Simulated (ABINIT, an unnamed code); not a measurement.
# A GW chain in ABINIT: BeTe (F-43m)

Wanted: ground state, empty states, screening and self-energy for BeTe (F-43m).

Main program and level: ABINIT 10.8.3; PBE and many-body steps on it, plane waves.

**Experimental background.**

- Gap 2.7 eV: absolute (indirect, Gamma to X) gap; bulk crystal (quoted from earlier experiment) (quoted in “The band structure of BeTe - a combined experimental and theoretical study”, 1997, arxiv:cond-mat/9712266).

- Gap 2.8 eV: absolute (indirect, Gamma to X) gap, second literature value; film (quoted from earlier experiment) (quoted in “The band structure of BeTe - a combined experimental and theoretical study”, 1997, arxiv:cond-mat/9712266).

## Step 1: The starting structure

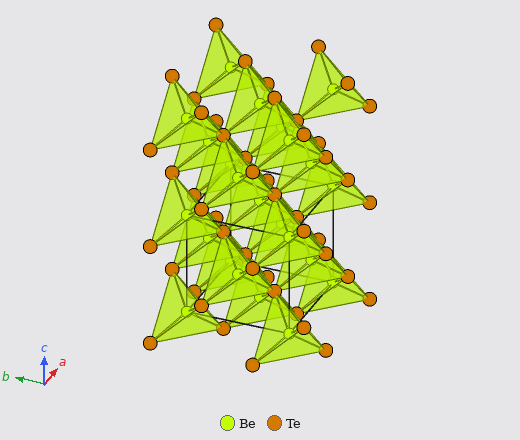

The starting structure, seen from a free direction (beryllium green, tellurium orange). 1×1×2 cells are drawn. This picture shows the conventional cell, with its axes. Some periodic images of atoms are drawn too.

Structure file:

```cif
data_structure
_symmetry_space_group_name_H-M 'P 1'
_symmetry_Int_Tables_number 1
_cell_length_a 4.0043
_cell_length_b 4.0043
_cell_length_c 4.0043
_cell_angle_alpha 60.000
_cell_angle_beta 60.000
_cell_angle_gamma 60.000
_cell_volume 45.40
loop_
_atom_site_label
_atom_site_type_symbol
_atom_site_fract_x
_atom_site_fract_y
_atom_site_fract_z
_atom_site_occupancy
Be1 Be 0.00000 0.00000 0.00000 1
Te2 Te 0.75000 0.75000 0.75000 1
```

The cell and positions are those that the Materials Project relaxed with its own functionals (PBE, PBE+U or r2SCAN), kept fixed. Spin-orbit coupling is left out unless a step names it.

## Step 2: Ground state

This step: ABINIT 10.8.3; DFT, PBE, plane waves, norm-conserving pseudopotentials.

The ground-state density comes first.

File run.abi:

```
acell 3*1.0 Angstrom
rprim 
  -0.000000000000 2.831458787600 2.831458787600
  2.831458787600 0.000000000000 2.831458787600
  2.831458787600 2.831458787600 0.000000000000
ntypat 2
znucl 4 52
natom 2
typat 1 2
xred 
  0.000000000000 0.000000000000 0.000000000000
  0.750000000000 0.750000000000 0.750000000000
pp_dirpath "pseudos"
pseudos "Be.upf, Te.upf"
ecut 49
ngkpt 6 6 6
nshiftk 1
shiftk 0 0 0
kptopt 1
chksymbreak 0
nband 19
occopt 1
tolvrs 1e-10
nstep 60
prtwf 0
optforces 0
optstress 0
indata_prefix "in"
outdata_prefix "out"
tmpdata_prefix "tmp"
```

Started as:

```console
> OMP_NUM_THREADS=1 mpirun -n 8 abinit run.abi > log
```

Numbers of over 12 decimals in the logs are rounded to 6 here.

The program printed:

```text
.Version 10.8.3 of ABINIT. v10.8.2 released Aug 2026.

 Symmetries : space group F-4 3 m (#216); Bravais cF (face-center cubic)
================================================================================
 Values of the parameters that define the memory need of the present run
     intxc =       0    ionmov =       0      iscf =       7    lmnmax =       8
     lnmax =       8     mgfft =      48  mpssoang =       4    mqgrid =    3001
     natom =       2  nloc_mem =       1    nspden =       1   nspinor =       1
    nsppol =       1      nsym =      24    n1xccc =    2501    ntypat =       2
    occopt =       1   xclevel =       2
-    mband =          19        mffmem =           1         mkmem =           2
       mpw =        5040          nfft =      110592          nkpt =          16
================================================================================
  Rough estimation (10% accuracy) of disk space for files :
================================================================================

--------------------------------------------------------------------------------
------------- Echo of variables that govern the present computation ------------
--------------------------------------------------------------------------------
 -outvars: echo values of preprocessed input variables --------
            acell      1.8897261259E+00  1.8897261259E+00  1.8897261259E+00 Bohr

      chksymbreak           0
             ecut      4.90000000E+01 Hartree
-          fftalg         312

              ixc     -101130
              kpt      0.00000000E+00  0.00000000E+00  0.00000000E+00
                       1.66666667E-01  0.00000000E+00  0.00000000E+00
                       3.33333333E-01  0.00000000E+00  0.00000000E+00
                       5.00000000E-01  0.00000000E+00  0.00000000E+00
                       1.66666667E-01  1.66666667E-01  0.00000000E+00
                       3.33333333E-01  1.66666667E-01  0.00000000E+00
                       5.00000000E-01  1.66666667E-01  0.00000000E+00
                      -3.33333333E-01  1.66666667E-01  0.00000000E+00
                      -1.66666667E-01  1.66666667E-01  0.00000000E+00
   [... 5 further rows ...]
                      -3.33333333E-01  3.33333333E-01  1.66666667E-01
                      -3.33333333E-01  5.00000000E-01  1.66666667E-01
         kptrlatt        6    0    0      0    6    0      0    0    6
          kptrlen      4.54020393E+01
P           mkmem           2
            natom           2
            nband          19
            ngfft          48      48      48
             nkpt          16
            nstep          60
             nsym          24
           ntypat           2
              occ      2.000000  2.000000  2.000000  2.000000  2.000000  2.000000
                       2.000000  2.000000  2.000000  2.000000  2.000000  2.000000
                       2.000000  2.000000  0.000000  0.000000  0.000000  0.000000
                       0.000000
        optforces           0
        optstress           0
            prtwf           0
            rprim     -0.0000000000E+00  2.8314587876E+00  2.8314587876E+00
[...]
spgroup         216

           tolvrs      1.00000000E-10

             xred      0.0000000000E+00  0.0000000000E+00  0.0000000000E+00
[...]
znucl        4.00000   52.00000

================================================================================

 chkinp: Checking input parameters for consistency.

================================================================================
== DATASET  1 ==================================================================
-   mpi_nproc: 8, omp_nthreads: 1 (-1 if OMP is not activated)

--- !DatasetInfo
iteration_state: {dtset: 1, }
dimensions: {natom: 2, nkpt: 16, mband: 19, nsppol: 1, nspinor: 1, nspden: 1, mpw: 5040, }
cutoff_energies: {ecut:  49.0, pawecutdg:  -1.0, }
electrons: {nelect:   2.80000000E+01, charge:   0.00000000E+00, occopt:   1.00000000E+00, tsmear:   1.00000000E-02, }

 Real(R)+Recip(G) space primitive vectors, cartesian coordinates (Bohr,Bohr^-1):
 R(1)=  0.0000000  5.3506816  5.3506816  G(1)= -0.0934460  0.0934460  0.0934460
 R(2)=  5.3506816  0.0000000  5.3506816  G(2)=  0.0934460 -0.0934460  0.0934460
 R(3)=  5.3506816  5.3506816  0.0000000  G(3)=  0.0934460  0.0934460 -0.0934460
 Unit cell volume ucvol=  3.0637783E+02 bohr^3
 Angles (23,13,12)=  6.00000000E+01  6.00000000E+01  6.00000000E+01 degrees

 getcut: wavevector=  0.0000  0.0000  0.0000  ngfft=  48  48  48
         ecut(hartree)=     49.000   => boxcut(ratio)=   2.01305

--- Pseudopotential description ------------------------------------------------
- Be Generated using ONCVPSP code by D. R. Hamann
-  4.00000   4.00000  171031                  znucl, zion, pspdat
12 -101130 1 -1 1358                          pspcod,pspxc,lmax,lloc,mmax
     nproj     2     2     0     0
  pspatm : epsatm=    2.91734590
         --- l  ekb(1:nproj) -->
[...]
pspatm: atomic psp has been read  and splines computed

- Te Generated using ONCVPSP code by D. R. Hamann
- 52.00000  24.00000  220131                  znucl, zion, pspdat
12 -101130 3 -1 1294                          pspcod,pspxc,lmax,lloc,mmax
     nproj     2     2     2     2
  pspatm : epsatm=   28.89495404
         --- l  ekb(1:nproj) -->
[...]
pspatm: atomic psp has been read  and splines computed

   8.90744399E+02                                ecore*ucvol(ha*bohr**3)
--------------------------------------------------------------------------------

_setup2: Arith. and geom. avg. npw (full set) are    5018.486    5018.469

================================================================================

--- !BeginCycle
iteration_state: {dtset: 1, }
solver: {iscf: 7, nstep: 60, nline: 4, wfoptalg: 0, }
tolerances: {tolvrs: 1.00E-10, }

     iter   Etot(hartree)      deltaE(h)  residm     vres2
 ETOT  1  -294.37835096563    -2.944E+02 7.076E-01 3.600E+01
 ETOT  2  -294.65997181578    -2.816E-01 4.030E-03 6.254E+00
 ETOT  3  -294.66162196420    -1.650E-03 6.312E-04 9.533E-01
 ETOT  4  -294.66168438812    -6.242E-05 2.313E-03 6.390E-02
 ETOT  5  -294.66168977458    -5.386E-06 2.634E-03 4.463E-03
 ETOT  6  -294.66169034908    -5.745E-07 1.368E-03 2.695E-04
 ETOT  7  -294.66169035639    -7.314E-09 3.646E-04 7.668E-06
 ETOT  8  -294.66169035691    -5.231E-10 1.054E-04 2.204E-07
 ETOT  9  -294.66169035693    -1.370E-11 2.487E-05 7.467E-09
 ETOT 10  -294.66169035691     1.137E-11 6.688E-06 1.043E-10
 ETOT 11  -294.66169035692    -4.263E-12 1.627E-06 1.214E-12

 At SCF step   11       vres2   =  1.21E-12 < tolvrs=  1.00E-10 =>converged.

--- !ResultsGS
iteration_state: {dtset: 1, }
comment   : Summary of ground state results
lattice_vectors:
- [ -0.0000000,   5.3506816,   5.3506816, ]
- [  5.3506816,   0.0000000,   5.3506816, ]
- [  5.3506816,   5.3506816,   0.0000000, ]
lattice_lengths: [   7.56701,    7.56701,    7.56701, ]
lattice_angles: [ 60.000,  60.000,  60.000, ] # degrees, (23, 13, 12)
lattice_volume:   3.0637783E+02
convergence: {deltae: -4.263E-12, res2:  1.214E-12, residm:  1.627E-06, diffor:  0.000E+00, }
etotal    :  -2.94661690E+02
entropy   :   0.00000000E+00
fermie    :   2.05900995E-01
cartesian_stress_tensor: null
pressure_GPa: null
xred      :
- [  0.0000E+00,   0.0000E+00,   0.0000E+00, Be]
- [  7.5000E-01,   7.5000E-01,   7.5000E-01, Te]
cartesian_forces: null
force_length_stats: {min: null, max: null, mean: null, }

 Integrated electronic density in atomic spheres:
 ------------------------------------------------
 Atom  Sphere_radius  Integrated_density
    1        2.00000          2.99167264
    2        2.00000         19.95039322
================================================================================

 ----iterations are completed or convergence reached----

 Mean square residual over all n,k,spin=   76.000E-10; max=  16.274E-07
 reduced coordinates (array xred) for    2 atoms
       0.000000000000      0.000000000000      0.000000000000
       0.750000000000      0.750000000000      0.750000000000
 rms dE/dt=  0.0000E+00; max dE/dt=  0.0000E+00; dE/dt below (all hartree)
    1       0.000000000000      0.000000000000      0.000000000000
    2       0.000000000000      0.000000000000      0.000000000000

 cartesian coordinates (angstrom) at end:
    1      0.000000     0.000000     0.000000
    2      4.247188     4.247188     4.247188
 length scales=  1.889726125908  1.889726125908  1.889726125908 bohr
              =  1.000000000000  1.000000000000  1.000000000000 angstroms
 prteigrs : about to open file out_EIG
 Fermi (or HOMO) energy (hartree) =   0.20590   Average Vxc (hartree)=  -0.35139
 Eigenvalues (hartree) for nkpt=  16  k points:
 kpt#   1, nband= 19, wtk=  0.00463, kpt=  0.0000  0.0000  0.0000 (reduced coord)
  -5.63307   -3.79667   -3.79667   -3.79667   -3.48280   -1.12451   -1.12451   -1.12451
  -1.12409   -1.12409   -0.24206    0.20590    0.20590    0.20590    0.33981    0.33981
   0.33981    0.34220    0.51083
 prteigrs : prtvol=0 or 1, do not print more k-points.

--- !EnergyTerms
iteration_state     : {dtset: 1, }
comment             : Components of total free energy in Hartree
kinetic             :  1.04172022173361E+02
hartree             :  1.05321181759416E+02
xc                  : -3.86892001531687E+01
Ewald energy        : -1.34011432758694E+02
psp_core            :  2.90733962845549E+00
local_psp           : -3.10561617645808E+02
non_local_psp       : -2.37999833604813E+01
total_energy        : -2.94661690356919E+02
total_energy_eV     : -8.01815306819577E+03
band_energy         : -5.20277443792163E+01

== END DATASET(S) ==============================================================
================================================================================

 -outvars: echo values of variables after computation  --------
           etotal     -2.9466169036E+02
            nband          19
             nkpt          16
          spgroup         216
 [... the other variables as echoed above ...]

 Calculation completed.
```

Wall time 15 s (8 MPI ranks of Arm Neoverse N1, shared host); peak memory 0.66 GiB.

This step gave:

```yaml
total_energy: -8018.1531 eV
gap: 2.027 eV
k_of_the_valence_top: 0, 0, 0
k_of_the_conduction_bottom: 0.5, 0.5, 0
least_direct_gap: 3.644 eV
```

The gap is indirect, with the least direct gap 1.62 eV higher.

(Continued in part 2 of 3.)

[Paths, hosts, dates, memory and timing lines, banners, echoed tables and standing remarks are left out of the program output.]

[Logs are printed without paths, hosts, clocks, repeated set-up lines and the standing remarks that a program may print on its own settings, such as how far it seeks lower states.]

[Runs of the session that timed out or met a known fault of the program may be left out.]

[Hosts, paths, dates, database ids (printed as entryN), source tags and the programs' standing remarks are cut or masked in the printed files.]

[G0W0 gaps are taken among the corrected bands and points alone; a level outside them can change the order at an edge.]

[Where the unnamed code stands beside ABINIT at settings called matched, ABINIT's density can come from a denser mesh and the files from another edition; pairs whose starting gaps differed by over 0.03 eV were left out, so agreement reads better than it is.]
